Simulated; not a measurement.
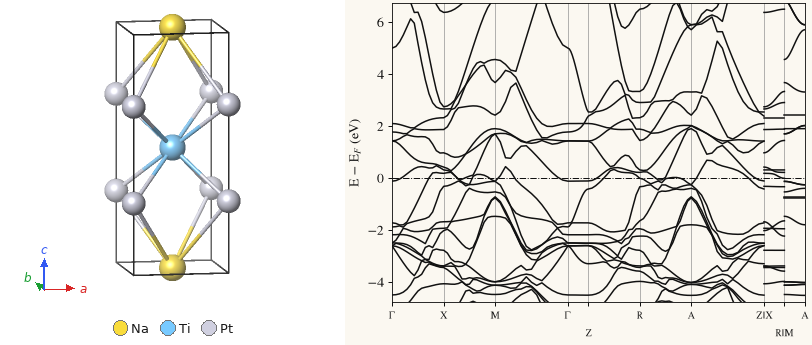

Band structure of NaTiPt2, space group P4/mmm, 4 atoms in the cell, beside the structure. Computed with an electronic-structure code: DFT PBE, scalar-relativistic, plane waves, PAW, no spin polarisation, 14×14×6 k mesh, 420 eV cutoff, Gaussian smearing of 0.1 eV. Energies are counted from the Fermi level.

A metal: 2 bands cross the Fermi level along this path. At Γ the nearest levels lie 0.14 eV below and 1.42 eV above the Fermi level.

The structure is an invented one, so it need not be a known or stable phase. Spin-orbit coupling is left out, which matters for Pt.

Timing: the PBE single point behind this (4 atoms in its input) took 65 s of wall time on one thread of Arm Neoverse V2, with a peak memory of 0.65 GiB. The host was shared with other jobs. The program was a development build.
